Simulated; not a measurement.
Co: single-point calculation (part 1 of 2)

- system: Co (Fd-3m, 6 atoms in the cell)
- method: DFT r2SCAN, scalar-relativistic, plane waves, PAW, spin-polarised

The structure derives from a Materials Project entry. Figures and captions count atoms from 1; the log counts them from 0 in places.

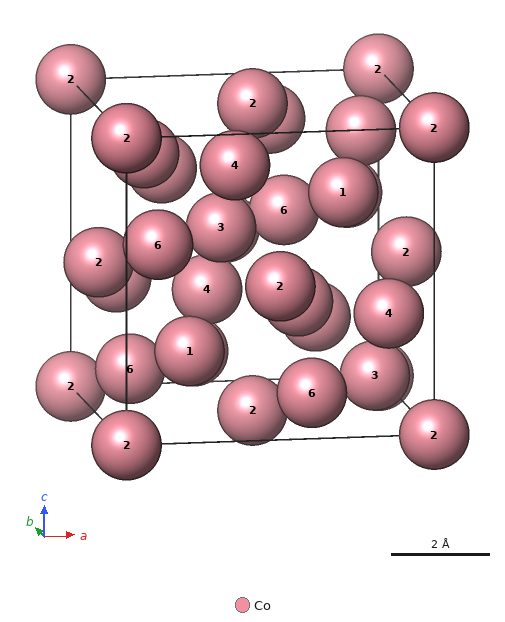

*The input geometry (spheres-only view of the cell 4 times as large as that of the calculation, set on its symmetry axes, seen slightly off an axis; atoms are numbered from 1 in the order of the input). An atom can appear more than once, as a periodic image.*

Input file
```yaml
crystal:
  lattice:
    - [0.0, 3.21737176, 3.21737176]
    - [3.21737176, 0.0, 3.21737176]
    - [3.21737176, 3.21737176, 0.0]
  atoms:
    - { symbol: Co, position: [0.25, 0.25, 0.25], spin: 3.0 }
    - { symbol: Co, position: [0.0, 0.0, 0.0], spin: 3.0 }
    - { symbol: Co, position: [0.625, 0.625, 0.125], spin: 3.0 }
    - { symbol: Co, position: [0.625, 0.125, 0.625], spin: 3.0 }
    - { symbol: Co, position: [0.125, 0.625, 0.625], spin: 3.0 }
    - { symbol: Co, position: [0.625, 0.625, 0.625], spin: 3.0 }
basis:
  ecutwfc: 500
kpoints:
  mp_grid: { grid: [6, 6, 6] }
hamiltonian:
  xc: r2scan
scf:
  occupations: { method: gaussian, width: 0.1 }
  lower_state_search: "off"
output:
  forces: true
  stress: true
  eigenvalues: true
  populations: true
magnetization:
  spin_polarized: true
```

Hardware: 2 threads of Arm Neoverse V2, 24 GiB of memory available, shared host.

Command:
```bash
dft run input.yaml --threads 2 --pin off --max-ram 5120MiB --backend cpu --events-out ev --progress --plain --runs-dir out
```

Output
```
Engine: dft, aarch64-unknown-linux-gnu
Pseudopotentials: kind: paw
Pseudopotential: Co, paw, valence charge 17, recommended cutoff 500 eV (meta_gga), Co.paw
Functional definition: r2SCAN
  parameter k0 = 0.174
  parameter k1 = 0.065
  parameter a1 = 4.9479
  exchange = r2scan_x(k0 = k0, k1 = k1, a1 = a1)
  correlation = r2scan_c
Crystal: 6 atoms, lattice volume = 66.609 Å³
Basis set: ecut = 500 eV, 1687 PW (Γ), exchange–correlation on 144×144×144 points (64 copies of the dense FFT grid, shifted against one another)
Bands: 72, of which v1, the nominal top of the filled ones, is band 51 counted from 1 (50 counted from 0)
Symmetry: 48 space group operations
Space group: Fd-3m (ITA 227), of the structure as read, at distance tolerance 4.1e-5 Å
Magnetic group: BNS 227.128 (UNI 1630), of the structure as read, at distance tolerance 4.1e-5 Å
k-points: 16 of 216
Non-local potential: Co, projectors of the file, l = 0: 3, l = 1: 2, l = 2: 3, l = 3: 1
PAW form: soft (Blöchl's): semilocal exchange-correlation on the pseudo side does not see the compensation charge
PAW frozen core: Co, regenerated for the run's functional (the file was generated under x = pbe(κ = 0.804, μ = 0.2195149727645171), c = pbe(β = 0.06672455060314922))
PAW one-centre angular grid: Co, 590 points (default); XC on 160 Gauss nodes
Initial density: superposition of atomic densities (chi_scale 0.1, normalization cell)
Starting moments: Σ|m| = 18 μB on 6 of 6 sites
Initial wavefunctions: pseudopotential atomic-orbital guess
Functional: x = r2scan, c = r2scan; τ floored in thin density (d = 2e-4 eV/Å³)
SCF iter   1: F=-30777.806314 eV  HF=-30786.715187 eV  |F-HF|=8.91e0  |Δ(HF+E_count)|=         —  Δρ=1.28e-1 (↑8.59e-2 ↓1.28e-1)  dr2=1.26e1  dr2_τ=1.86e-1  dr2_m=4.69e0  M=12.609 μB ∫|m|=13.382 μB  β_m=0.30  ethr=3.10e-3  ⟨swp⟩=5.9  Hψ=8325  notcnv=0  defer=9
preconditioner: auto → Kerker (q_TF=auto, 2.929 Å⁻¹)  [metal: Δε(μ)=0.026 eV  Ē_g=11.519 eV  σ=0.100 eV  W_gap=0.14  n_scr=26 (ndim 8)  ℏωp=33.4 eV  f_vac=0.000  D(μ)=3.62/eV (n_scr^D=26)]
spin=Collinear: Kerker preconditioning applied to the charge; magnetization (m = ρ↑ − ρ↓) channel mixes plain (no charge-response kernel on spin).
SCF iter   2: F=-30778.148308 eV  HF=-30786.989476 eV  |F-HF|=8.84e0  |Δ(HF+E_count)|=   2.74e-1  Δρ=1.53e-1 (↑9.13e-2 ↓1.53e-1)  dr2=1.18e1  dr2_τ=1.67e-1  dr2_m=5.75e0  M=12.029 μB ∫|m|=13.048 μB  β_m=0.30  ethr=3.10e-3  ⟨swp⟩=3.0  Hψ=4071  notcnv=0  defer=295  κ⁻¹=1.0e0(r=1)
SCF iter   3: F=-30787.299675 eV  HF=-30786.791439 eV  |F-HF|=5.08e-1  |Δ(HF+E_count)|=   1.98e-1  Δρ=8.43e-2 (↑8.43e-2 ↓7.95e-2)  dr2=1.07e0  dr2_τ=1.95e-1  dr2_m=3.95e0  M=12.334 μB ∫|m|=13.520 μB  β_m=1.06  ethr=3.10e-3  ⟨swp⟩=2.7  Hψ=3345  notcnv=0  defer=295
Mixer restart at iter 3: flushing history
spin-set hold released at iteration 3 (the charge has settled, or the pull on large starting moments outlasts its swing): the magnetisation degrees of freedom join the quasi-Newton model from the next iteration; the mixer history was flushed
SCF iter   4: F=-30787.963220 eV  HF=-30787.437317 eV  |F-HF|=5.26e-1  |Δ(HF+E_count)|=   6.46e-1  Δρ=2.93e-2 (↑9.18e-3 ↓2.93e-2)  dr2=3.90e-1  dr2_τ=5.54e-3  dr2_m=1.26e-1  M=11.789 μB ∫|m|=13.580 μB  β_m=1.20  ethr=1.05e-3  ⟨swp⟩=2.1  Hψ=3280  notcnv=0  defer=299  κ⁻¹=1.0e0(r=1)
SCF iter   5: F=-30787.840749 eV  HF=-30787.807398 eV  |F-HF|=3.34e-2  |Δ(HF+E_count)|=   3.70e-1  Δρ=1.92e-2 (↑8.16e-3 ↓1.92e-2)  dr2=4.70e-1  dr2_τ=1.95e-3  dr2_m=6.88e-2  M=11.669 μB ∫|m|=13.573 μB  β_m=1.20  ethr=3.82e-4  ⟨swp⟩=2.5  Hψ=3514  notcnv=0  defer=301  κ⁻¹=1.1e-1(r=2)
SCF iter   6: F=-30788.113925 eV  HF=-30787.936473 eV  |F-HF|=1.77e-1  |Δ(HF+E_count)|=   1.29e-1  Δρ=8.00e-3 (↑7.16e-3 ↓8.00e-3)  dr2=1.68e-1  dr2_τ=1.21e-3  dr2_m=5.98e-3  M=11.619 μB ∫|m|=13.508 μB  β_m=1.20  ethr=3.82e-4  ⟨swp⟩=1.9  Hψ=2532  notcnv=0  defer=301  κ⁻¹=1.9e-3(r=3)
SCF iter   7: F=-30788.211681 eV  HF=-30788.226286 eV  |F-HF|=1.46e-2  |Δ(HF+E_count)|=   2.90e-1  Δρ=1.18e-2 (↑3.79e-3 ↓1.18e-2)  dr2=6.95e-2  dr2_τ=6.50e-4  dr2_m=2.30e-2  M=11.294 μB ∫|m|=13.101 μB  β_m=1.20  ethr=1.65e-4  ⟨swp⟩=2.0  Hψ=4124  notcnv=0  defer=306  κ⁻¹=4.1e-4(r=4)
SCF iter   8: F=-30788.235783 eV  HF=-30788.238498 eV  |F-HF|=2.71e-3  |Δ(HF+E_count)|=   1.22e-2  Δρ=4.87e-3 (↑2.26e-3 ↓4.87e-3)  dr2=2.38e-2  dr2_τ=2.76e-4  dr2_m=1.86e-3  M=11.231 μB ∫|m|=13.000 μB  β_m=1.20  ethr=6.81e-5  ⟨swp⟩=2.0  Hψ=3028  notcnv=0  defer=306  κ⁻¹=3.3e-4(r=5)
SCF iter   9: F=-30788.231833 eV  HF=-30788.242524 eV  |F-HF|=1.07e-2  |Δ(HF+E_count)|=   4.03e-3  Δρ=4.44e-3 (↑1.39e-3 ↓4.44e-3)  dr2=1.77e-2  dr2_τ=4.56e-5  dr2_m=2.70e-3  M=11.183 μB ∫|m|=12.907 μB  β_m=1.20  ethr=2.34e-5  ⟨swp⟩=2.0  Hψ=3173  notcnv=0  defer=306  κ⁻¹=1.4e-4(r=6)
SCF iter  10: F=-30788.244371 eV  HF=-30788.243133 eV  |F-HF|=1.24e-3  |Δ(HF+E_count)|=   6.09e-4  Δρ=1.03e-3 (↑1.03e-3 ↓8.22e-4)  dr2=7.06e-4  dr2_τ=2.97e-5  dr2_m=6.57e-5  M=11.200 μB ∫|m|=12.934 μB  β_m=1.20  ethr=1.74e-5  ⟨swp⟩=1.1  Hψ=2158  notcnv=0  defer=306  κ⁻¹=2.3e-5(r=7)
SCF iter  11: F=-30788.244791 eV  HF=-30788.244274 eV  |F-HF|=5.17e-4  |Δ(HF+E_count)|=   1.14e-3  Δρ=1.10e-3 (↑4.98e-4 ↓1.10e-3)  dr2=4.95e-4  dr2_τ=1.38e-5  dr2_m=1.03e-4  M=11.199 μB ∫|m|=12.936 μB  β_m=1.20  ethr=6.92e-7  ⟨swp⟩=2.0  Hψ=3651  notcnv=0  defer=306  κ⁻¹=1.4e-5(r=8)
SCF iter  12: F=-30788.244906 eV  HF=-30788.244926 eV  |F-HF|=1.95e-5  |Δ(HF+E_count)|=   6.52e-4  Δρ=5.47e-4 (↑1.79e-4 ↓5.47e-4)  dr2=1.66e-4  dr2_τ=1.93e-6  dr2_m=3.91e-5  M=11.202 μB ∫|m|=12.939 μB  β_m=1.20  ethr=4.85e-7  ⟨swp⟩=2.0  Hψ=3614  notcnv=0  defer=306  κ⁻¹=9.1e-6(r=8)
SCF iter  13: F=-30788.245019 eV  HF=-30788.244942 eV  |F-HF|=7.73e-5  |Δ(HF+E_count)|=   1.63e-5  Δρ=2.23e-4 (↑1.44e-4 ↓2.23e-4)  dr2=2.15e-5  dr2_τ=8.23e-7  dr2_m=6.01e-6  M=11.203 μB ∫|m|=12.940 μB  β_m=1.20  ethr=1.63e-7  ⟨swp⟩=1.2  Hψ=2126  notcnv=0  defer=306  κ⁻¹=2.9e-6(r=8)
SCF iter  14: F=-30788.245028 eV  HF=-30788.245048 eV  |F-HF|=1.98e-5  |Δ(HF+E_count)|=   1.06e-4  Δρ=2.68e-4 (↑8.29e-5 ↓2.68e-4)  dr2=5.40e-5  dr2_τ=3.83e-7  dr2_m=7.29e-6  M=11.205 μB ∫|m|=12.944 μB  β_m=1.20  ethr=2.11e-8  ⟨swp⟩=2.0  Hψ=3353  notcnv=0  defer=306  κ⁻¹=7.9e-6(r=8)
SCF iter  15: F=-30788.245036 eV  HF=-30788.245065 eV  |F-HF|=2.95e-5  |Δ(HF+E_count)|=   1.73e-5  Δρ=2.36e-4 (↑5.33e-5 ↓2.36e-4)  dr2=4.75e-5  dr2_τ=1.50e-7  dr2_m=5.97e-6  M=11.206 μB ∫|m|=12.946 μB  β_m=1.20  ethr=2.11e-8  ⟨swp⟩=2.0  Hψ=2823  notcnv=0  defer=306  κ⁻¹=3.6e-6(r=8)
SCF iter  16: F=-30788.245069 eV  HF=-30788.245069 eV  |F-HF|=8.71e-8  |Δ(HF+E_count)|=   3.83e-6  Δρ=8.14e-5 (↑2.74e-5 ↓8.14e-5)  dr2=4.03e-6  dr2_τ=4.84e-8  dr2_m=6.24e-7  M=11.206 μB ∫|m|=12.945 μB  β_m=1.20  ethr=2.11e-8  ⟨swp⟩=1.8  Hψ=2288  notcnv=0  defer=306  κ⁻¹=3.2e-6(r=8)
SCF iter  17: F=-30788.245072 eV  HF=-30788.245070 eV  |F-HF|=1.89e-6  |Δ(HF+E_count)|=   9.50e-7  Δρ=3.47e-5 (↑2.11e-5 ↓3.47e-5)  dr2=4.62e-7  dr2_τ=1.77e-8  dr2_m=7.02e-8  M=11.206 μB ∫|m|=12.945 μB  β_m=1.20  ethr=3.95e-9  ⟨swp⟩=1.2  Hψ=2008  notcnv=0  defer=306  κ⁻¹=2.4e-6(r=8)
SCF iter  18: F=-30788.245072 eV  HF=-30788.245072 eV  |F-HF|=3.87e-7  |Δ(HF+E_count)|=   2.48e-6  Δρ=4.01e-5 (↑1.29e-5 ↓4.01e-5)  dr2=1.12e-6  dr2_τ=7.14e-9  dr2_m=1.44e-7  M=11.206 μB ∫|m|=12.944 μB  β_m=1.20  ethr=4.53e-10  ⟨swp⟩=2.0  Hψ=3625  notcnv=0  defer=306  κ⁻¹=6.3e-6(r=8)
SCF iter  19: F=-30788.245073 eV  HF=-30788.245073 eV  |F-HF|=1.50e-7  |Δ(HF+E_count)|=   2.83e-7  Δρ=1.94e-5 (↑7.95e-6 ↓1.94e-5)  dr2=3.52e-7  dr2_τ=2.14e-9  dr2_m=3.00e-8  M=11.206 μB ∫|m|=12.944 μB  β_m=1.20  ethr=4.53e-10  ⟨swp⟩=2.1  Hψ=2829  notcnv=0  defer=306  κ⁻¹=1.2e-5(r=8)
SCF iter  20: F=-30788.245073 eV  HF=-30788.245073 eV  |F-HF|=2.83e-8  |Δ(HF+E_count)|=   1.53e-7  Δρ=1.02e-5 (↑3.22e-6 ↓1.02e-5)  dr2=7.15e-8  dr2_τ=7.77e-10  dr2_m=8.65e-9  M=11.206 μB ∫|m|=12.944 μB  ethr=9.80e-11  ⟨swp⟩=8.8  Hψ=11726  notcnv=0
SCF 1 converged in 20 iterations: F = -30788.245073 eV  dr2 = 7.15e-8
  greatest PAW one-centre occupation: 1.005 electrons in one spin orbital (limit 2), on the Co atom at site 1 (counted from 0), in its partial waves of l = 1
```

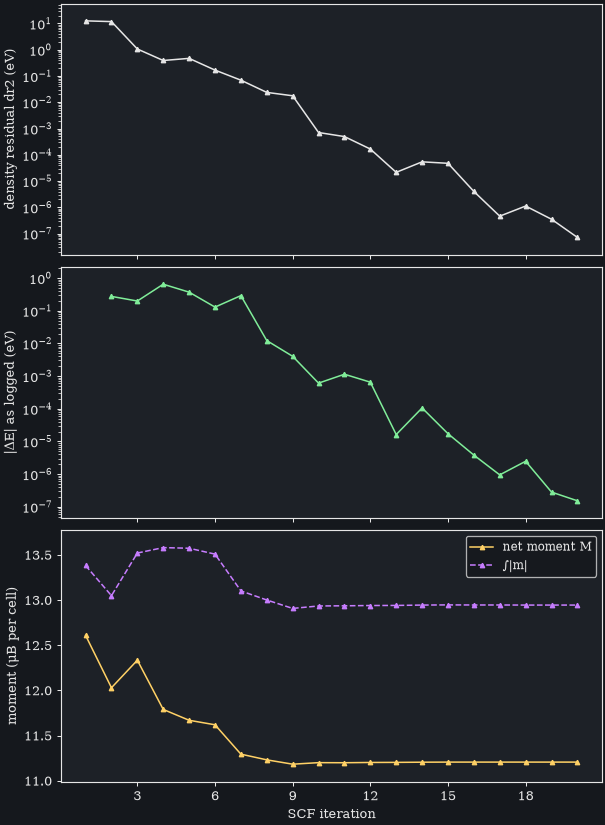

*Convergence of the self-consistent field: density residual dr2, size of the energy change and magnetic moment against the SCF iteration.*

The residual falls unevenly and jumps up by a factor of two or more 2 times on the way down. The net moment goes from 12.6 to 11.2 μB per cell.
